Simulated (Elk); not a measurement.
# Electronic structure of magnetic MnS (Rambergite)

Wanted: the exchange-split electronic structure of MnS (Rambergite).

Calculated with Elk 11.2.3 (patched build); PBE with U = 4.00 eV on Mn d; all-electron APW+lo, Dirac cores, scalar-relativistic bands.

The database entry behind the starting cell differs from later determinations by our own check (about 0.3 % short against later determinations), so it need not match the best structure at ambient conditions.

### 1. Starting point

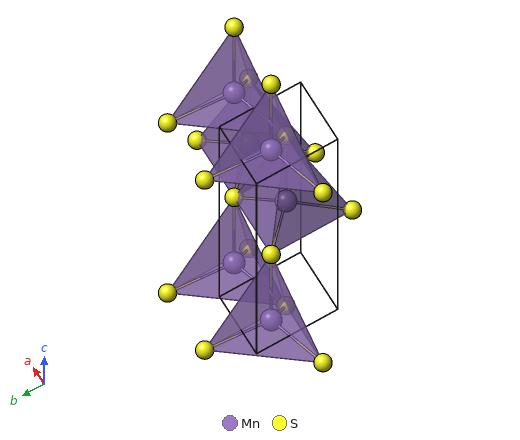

The cell as given, from a free direction (manganese light purple, sulfur yellow). 2×1×1 cells are drawn. Some periodic images of atoms are drawn too.

### 2. The magnetic state

Bands and densities of states are read from a converged potential, so the magnetic state comes first.

This is the lowest of the starts that converged (antiferro +-).

The last three numbers of an atom's line are a seed field in its sphere. It points against the wanted moment and shrinks by the factor reducebf each loop.

Input file elk.in:

```
tasks
  0

xctype
  20

rgkmax
  7.0

nempty
  12

swidth
  0.001837

reducebf
  0.6

epsengy
  1e-05

maxscl
  100

lmaxi
  3

lmaxo
  10

lmaxapw
  10

spinpol
  .true.

sppath
  './'

avec
  7.51355107151 0.00000000000 0.00000000000
  -3.75677553576 6.50692610047 0.00000000000
  0.00000000000 0.00000000000 12.15471843359

atoms
  2
  'Mn.in'
  2
  0.3333333333 0.6666666667 0.0000000000   0.000000 0.000000 -0.450000
  0.6666666667 0.3333333333 0.5000000000   0.000000 0.000000 0.450000
  'S.in'
  2
  0.3333333333 0.6666666667 0.3850000000   0.000000 0.000000 0.000000
  0.6666666667 0.3333333333 0.8850000000   0.000000 0.000000 0.000000

ngridk
  8 8 4

dft+u
  1 1
  1 2 0.146997 0.000000
```

Launch:

```
> OMP_NUM_THREADS=4 elk
```

Numbers of over 12 decimals in the logs are rounded to 6 here.

The program printed:

```text
┌─────────────────────────┐
│ Elk code version 11.2.3 │
└─────────────────────────┘

All units are atomic (Hartree, Bohr, etc.)

┌─────────────────────────────────────────────────┐
│ Ground-state run starting from atomic densities │
└─────────────────────────────────────────────────┘

Lattice vectors :
   7.513551072       0.000000000       0.000000000
  -3.756775536       6.506926100       0.000000000
   0.000000000       0.000000000       12.15471843

Species : 1 (Mn)
 parameters loaded from : Mn.in
 name : manganese
 nuclear charge    :   -25.00000000
 electronic charge :    25.00000000
 atomic mass :    100145.9370
 muffin-tin radius :    2.351786898
 number of radial points in muffin-tin :    993
 inner part over the whole radius :   0.9857453869E-02
 number on inner part of muffin-tin    :    699
 approximate nuclear radius :   0.7074591925E-04
 number of mesh points to nuclear radius :    330
 atomic positions (lattice), magnetic fields (Cartesian) :
  1 :   0.00000000  0.00000000  0.00000000    0.00000000  0.00000000 -0.45000000
  2 :   0.33333333  0.66666667  0.50000000    0.00000000  0.00000000  0.45000000

Species : 2 (S)
 parameters loaded from : S.in
 name : sulphur
 nuclear charge    :   -16.00000000
 electronic charge :    16.00000000
 atomic mass :    58450.91931
 muffin-tin radius :    2.155804656
 number of radial points in muffin-tin :    793
 inner part over the whole radius :   0.9951310601E-02
 number on inner part of muffin-tin    :    554
 approximate nuclear radius :   0.6195814986E-04
 number of mesh points to nuclear radius :    251
 atomic positions (lattice), magnetic fields (Cartesian) :
  1 :   0.00000000  0.00000000  0.38500000    0.00000000  0.00000000  0.00000000
  2 :   0.33333333  0.66666667  0.88500000    0.00000000  0.00000000  0.00000000

Total number of atoms per unit cell :    4
Total muffin-tin volume :    192.9071138
 ratio of muffin-tin to unit cell volume :   0.3246251948

Spin treatment :
 spin-polarised
 global magnetic field (Cartesian) :    0.000000000       0.000000000       0.000000000
 collinear magnetisation in z-direction

Number of Bravais lattice symmetries :   24
Number of crystal symmetries         :   12
Crystal has no inversion symmetry
Complex Hermitian eigensolver will be used

k-point grid :      8     8     4
k-point offset :    0.000000000       0.000000000       0.000000000
k-point set is reduced with full crystal symmetry group
Total number of k-points :       40

Muffin-tin radius times maximum |G+k| :    7.000000000
 using average radius
Maximum |G+k| for APW functions       :    3.105871469
Maximum (1/2)|G+k|²                   :    4.823218790
Maximum |G| for potential and density :    12.00000000
Constant for pseudocharge density :    7
 order of it for each species :   14  14
 order of it for pair densities of each species (exact exchange by exxq0 0: 18) :   11   8
Radial integration step length :    1

G-vector grid sizes :     30    30    48
Number of G-vectors :    17369

Maximum angular momentum used for
 APW functions            :   10
 outer part of muffin-tin :   10
 inner part of muffin-tin :    3

Number of empty states         :     48
Total number of valence states :    140
Total number of core states    :     40

Third-order local-orbitals added for an l without core states : T
Total number of local-orbitals :     56

Exchange-correlation functional :     20     0     0
 Perdew-Burke-Ernzerhof, Phys. Rev. Lett. 77, 3865 (1996)
 gradient requirement :    1
 generalised gradient approximation (GGA)

DFT+U calculation
 fully localised limit (FLL)
 see Phys. Rev. B 52, R5467 (1995)
 species : 1 (Mn), l = 2, U =   0.14699700, J =   0.00000000

Smearing type :    3
 Fermi-Dirac
Smearing width :   0.1837000000E-02
Effective electronic temperature (K) :    580.0787206

Mixing type :    3
 Broyden mixing, J. Phys. A: Math. Gen. 17, L317 (1984)

Kohn-Sham potential initialised from atomic data

┌──────────────────────────────┐
│ Self-consistent loop started │
└──────────────────────────────┘

┌─────────────────┐
│ Loop number : 1 │
└─────────────────┘

Energies :
 Fermi                       :     0.38076028444769E-01
 sum of occupied eigenvalues :     -1811.2474992315
 electron kinetic            :      3149.8840687932
 core electron kinetic       :      2883.7316415252
 Coulomb                     :     -6110.1273004567
 Coulomb potential           :     -4745.9132192090
 nuclear-nuclear             :     -441.18693632753
 electron-nuclear            :     -6602.7209188013
 Hartree                     :      933.78055467217
 Madelung                    :     -3737.1706908522
 xc potential                :     -214.85302998710
 xc effective B-field        :    -0.544940
 external B-field            :      0.000000
 exchange                    :     -152.73671447399
 correlation                 :     -3.469504
 DFT+U                       :     0.582806
 electron entropic           :    -0.73738097559175E-03
 total energy                :     -3115.8673820129
 (external B-field energy excluded from total)

Density of states at Fermi energy :    67.68689147
 (states/Hartree/unit cell)

Estimated indirect band gap :   0.7917437123E-03
 from k-point 40 to k-point 10
Estimated direct band gap   :   0.1733934253E-01
 at k-point 30

Charges :
 core                        :    40.00000000
 valence                     :    42.00000000
 interstitial                :    5.874098102
 muffin-tins (core leakage)
  species : 1 (Mn)
   atom 1                    :    23.57804885     ( -0.2235078416E-06)
   atom 2                    :    23.57804885     ( -0.2235078416E-06)
  species : 2 (S)
   atom 1                    :    14.48490210     (  0.9360850382E-04)
   atom 2                    :    14.48490210     (  0.9360850382E-04)
 total in muffin-tins        :    76.12590190
 total calculated charge     :    81.99981599
 total charge                :    82.00000000
 error                       :   0.1840059611E-03

Moments :
 interstitial                :   0.1239261459E-10
 muffin-tins
  species : 1 (Mn)
   atom 1                    :    3.772604757
   atom 2                    :   -3.772604757
  species : 2 (S)
   atom 1                    :  -0.6570834559E-01
   atom 2                    :   0.6570834559E-01
 total in muffin-tins        :    0.000000000
 total moment                :   0.1239261459E-10

[... earlier loops left out ...]

┌──────────────────┐
│ Loop number : 22 │
└──────────────────┘

Energies :
 Fermi                       :     0.167702
 sum of occupied eigenvalues :     -1801.5709473156
 electron kinetic            :      3147.9858591825
 core electron kinetic       :      2883.3260635141
 Coulomb                     :     -6108.1811486386
 Coulomb potential           :     -4747.2140923816
 nuclear-nuclear             :     -441.18693632753
 electron-nuclear            :     -6597.4256757203
 Hartree                     :      930.43146340923
 Madelung                    :     -3734.5741024478
 xc potential                :     -201.56474018601
 xc effective B-field        :    -0.777973
 external B-field            :      0.000000
 exchange                    :     -152.67574544593
 correlation                 :     -3.454180
 DFT+U                       :     0.640600
 electron entropic           :    -0.39808314005529E-11
 total energy                :     -3115.6846152643
 (external B-field energy excluded from total)

Density of states at Fermi energy :   0.5468472832E-07
 (states/Hartree/unit cell)

Estimated indirect band gap :   0.8381694305E-01
 from k-point 1 to k-point 1
Estimated direct band gap   :   0.8381694305E-01
 at k-point 1

Charges :
 core                        :    40.00000000
 valence                     :    42.00000000
 interstitial                :    6.072616043
 muffin-tins (core leakage)
  species : 1 (Mn)
   atom 1                    :    23.45687708     ( -0.2235080849E-06)
   atom 2                    :    23.45687708     ( -0.2235080849E-06)
  species : 2 (S)
   atom 1                    :    14.50681490     (  0.9528049570E-04)
   atom 2                    :    14.50681490     (  0.9528049570E-04)
 total in muffin-tins        :    75.92738396
 total calculated charge     :    81.99981442
 total charge                :    82.00000000
 error                       :   0.1855792673E-03

Moments :
 interstitial                :   0.8594558058E-11
 muffin-tins
  species : 1 (Mn)
   atom 1                    :    4.505365073
   atom 2                    :   -4.505365073
  species : 2 (S)
   atom 1                    :  -0.2292720060E-01
   atom 2                    :   0.2292720060E-01
 total in muffin-tins        :    0.000000000
 total moment                :   0.8594558058E-11

┌──────────────────────────────┐
│ Self-consistent loop stopped │
└──────────────────────────────┘

Wrote STATE.OUT
```

Run time: 9.1 min. Hardware: 4 threads of Intel Xeon Platinum 8488C (Sapphire Rapids), shared host; peak memory 0.59 GiB; 34 min of CPU time.

Spin moment in the muffin-tin sphere by atom:

```tsv
atom	spin moment in the muffin-tin sphere (μB)
Mn1	4.51
Mn2	-4.51
S3	-0.02
S4	0.02
```

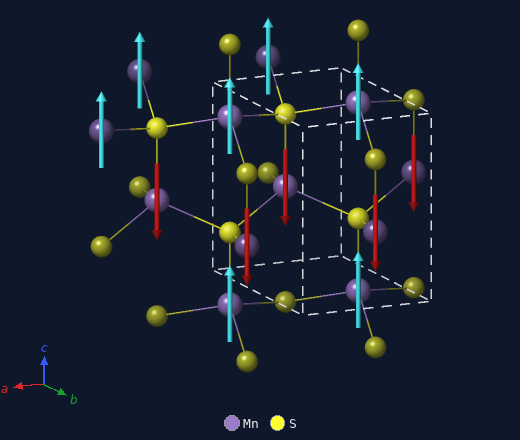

Spin moment in the muffin-tin sphere as arrows, the longest 4.51 μB. Up and down stand for the sign. Arrows give size and sign along the axis of quantisation, drawn up and down the page. The two directions have two colours. 2×1×1 cells are drawn. Some periodic images of atoms are drawn too.

Numbers from this step:

```
density of states at the Fermi level : 2.01e-9 states/eV/cell
moment between the spheres           : 0 μB
magnetization                        : 0 μB
final state                          : antiferromagnetic
```

### 3. Levels along a path and on the mesh

The potential is kept. Point names follow a standard table for this cell's lattice and can differ from other conventions. The density of states is interpolated from the levels on the mesh (so its value at the Fermi level can differ from the smeared one of the ground-state run), and the bands are solved anew along a path of special points.

elk.in: that of step 2 with these lines changed.

```diff
@@ -1,3 +1,7 @@
 tasks
-  0
+  10
+  20
+  15
+  33
+  73
 
@@ -48,4 +52,4 @@
   2
-  0.3333333333 0.6666666667 0.0000000000   0.000000 0.000000 -0.450000
-  0.6666666667 0.3333333333 0.5000000000   0.000000 0.000000 0.450000
+  0.3333333333 0.6666666667 0.0000000000   0.000000 0.000000 -0.000450
+  0.6666666667 0.3333333333 0.5000000000   0.000000 0.000000 0.000450
   'S.in'
@@ -61 +65,22 @@
   1 2 0.146997 0.000000
+
+wplot
+  300 60 1
+  -0.35000 0.25000
+
+plot1d
+  7 84
+  0.00000000 0.00000000 0.00000000
+  0.50000000 0.00000000 0.00000000
+  0.33333333 0.33333333 0.00000000
+  0.00000000 0.00000000 0.00000000
+  0.00000000 0.00000000 0.50000000
+  0.50000000 0.00000000 0.50000000
+  0.33333333 0.33333333 0.50000000
+
+plot3d
+  0 0 0
+  1 0 0
+  0 1 0
+  0 0 1
+  20 20 33
```

Launch:

```
> OMP_NUM_THREADS=4 elk
```

The program printed:

```text
┌─────────────────────────────────┐
│ Elk code version 11.2.3 started │
└─────────────────────────────────┘

Info(readinput): the functional depends on the density's gradient
 muffin-tin radial points multiplied by    2.00000
 (not where nrmtscf is given)

┌───────────────────┐
│ Current task : 10 │
└───────────────────┘
Info(checkmt): changed muffin-tin radius of species 1 (Mn) from   2.4000 to   2.3518
Info(checkmt): changed muffin-tin radius of species 2 (S) from   2.2000 to   2.1558

Info(findsymcrys): atomic basis shift (lattice) :
  0.6666666667      0.3333333333       0.000000000
See GEOMETRY.OUT for new atomic positions

Info(writedos):
 Total density of states written to TDOS.OUT

 Partial density of states written to PDOS_Sss_Aaaaa.OUT
 for all species and atoms

 Spin-quantisation axis :    0.000000000       0.000000000       1.000000000

 Eigenvalues of a random matrix symmetrised with the site
 symmetries in the Yₗₘ basis written to ELMIREP.OUT for all
 species and atoms. Degenerate eigenvalues correspond to
 irreducible representations of each site symmetry group

 Interstitial density of states written to IDOS.OUT

 Fermi energy is at zero in plots

 DOS units are states/Hartree/unit cell

┌───────────────────┐
│ Current task : 20 │
└───────────────────┘

Info(bandstr):
 Band structure plot written to BAND.OUT

 Fermi energy is at zero in plot

 Vertex location lines written to BANDLINES.OUT

┌───────────────────┐
│ Current task : 15 │
└───────────────────┘

Info(writelsj):
 muffin-tin L, S and J expectation values written to LSJ.OUT

┌───────────────────┐
│ Current task : 33 │
└───────────────────┘

Info(rhoplot): 3D density plot written to RHO3D.OUT

┌───────────────────┐
│ Current task : 73 │
└───────────────────┘

Info(vecplot):
 3D magnetisation density written to MAG3D.OUT

┌──────────────────┐
│ Elk code stopped │
└──────────────────┘
```

Elapsed: 2.1 min, on 4 threads; peak memory 0.93 GiB.

The electronic bands at the labelled points (eV, zero at the Fermi level; # counts the bands kept):

```tsv
point	up #9	up #10	up #11	up #12	down #9	down #10	down #11	down #12
Γ	-1.71	-1.01	-1.01	1.27	-1.71	-1.01	-1.01	1.27
M	-3.37	-2.67	-2.10	1.52	-3.37	-2.67	-2.10	1.52
K	-3.28	-3.01	-2.93	1.39	-3.28	-3.01	-2.93	1.39
Γ	-1.71	-1.01	-1.01	1.27	-1.71	-1.01	-1.01	1.27
A	-2.49	-1.03	-1.03	2.46	-2.49	-1.03	-1.03	2.46
L	-3.15	-2.24	-2.09	1.49	-3.15	-2.24	-2.09	1.49
H	-3.32	-2.64	-2.13	1.39	-3.32	-2.64	-2.13	1.39
```

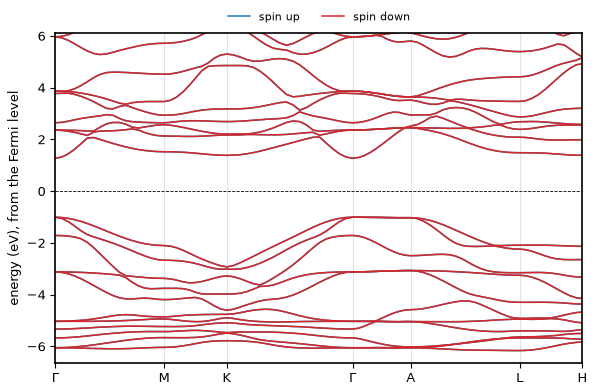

Electronic bands along the path; the two colours are the two spins.

The density of states has structure finer than the step of the table below, so its rows give means over 1 eV, whole bins alone (the curve runs from -9.52 to 6.75 eV). Peaks (eV: height): up = down -6.0: 5.42, -5.7: 5.04, -5.0: 6.21, 2.6: 4.77; Mn1 d up -5.7: 3.04, -5.3: 2.78, -5.0: 5.10, -4.2: 1; Mn1 d down 1.5: 1.30, 2.2: 2.59, 2.6: 3.19, 3.2: 2.45; S3 p up -5.3: 0.524, -4.7: 0.360, -3.2: 1.22, -2.2: 0.445; S3 p down -6.0: 1.01, -4.7: 0.266, -3.2: 0.479, -2.1: 0.708.

Table of density of states by energy, zero at the Fermi level; means over each step; values in states/eV/cell:

```tsv
energy (eV)	up = down	Mn1 d up	Mn1 d down	S3 p up	S3 p down
-7	0	0	0	0	0
-6	2.78	1.56	0.00587	0.0963	0.424
-5	3.03	1.93	0.0211	0.280	0.138
-4	1.55	0.421	0.0454	0.391	0.114
-3	1.86	0.301	0.0971	0.504	0.284
-2	1.60	0.373	0.0512	0.212	0.451
-1	0.179	0.0472	0.00389	0.00326	0.0753
0	0	0	0	0	0
1	0.190	0.00102	0.105	0.00220	0.00120
2	2.27	0.0180	1.43	0.0197	0.0210
3	2.53	0.0174	1.69	0.0564	0.0427
4	1.19	0.0219	0.366	0.0493	0.0498
5	1.16	0.0322	0.176	0.0355	0.0840
6	1.71	0.0355	0.225	0.0987	0.0895
```

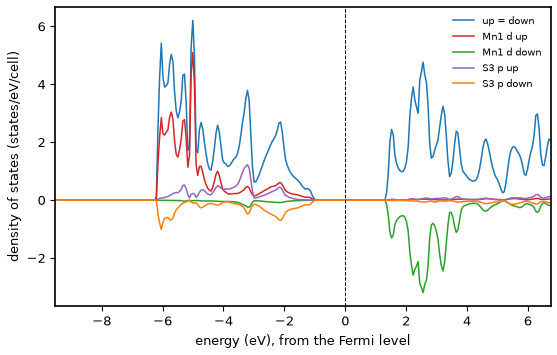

Density of states against energy. Down spins are drawn negative.

### 4. Summary of results

```yaml
state: antiferromagnetic
largest_moment: 4.51 μB
```

What this shows: Right at the Fermi level (the table gives means over its steps) the density of states is 0 states/eV a cell for spin up and 0 for spin down: a gap in both channels. Within the window shown, the centres of the Mn1 d states of the two spins lie 7.2 eV apart, a rough measure of the splitting of the spins, to which the U adds. The state is the lowest of the starts that converged. These are Kohn–Sham levels without spin–orbit coupling.

[Logs and program files are shortened in this print: banners, set-up blocks, solver, clock and traceback lines can be left out without a mark of their own.]

[Logs are printed without paths, hosts, clocks, repeated set-up lines and the standing remarks that a program may print on its own settings, such as how far it seeks lower states.]

[Hosts, paths, dates, database ids (printed as entryN), source tags and the programs' standing remarks are cut or masked in the printed files.]

[Where a cell is said to come from a database of computed structures, the database is the Materials Project.]
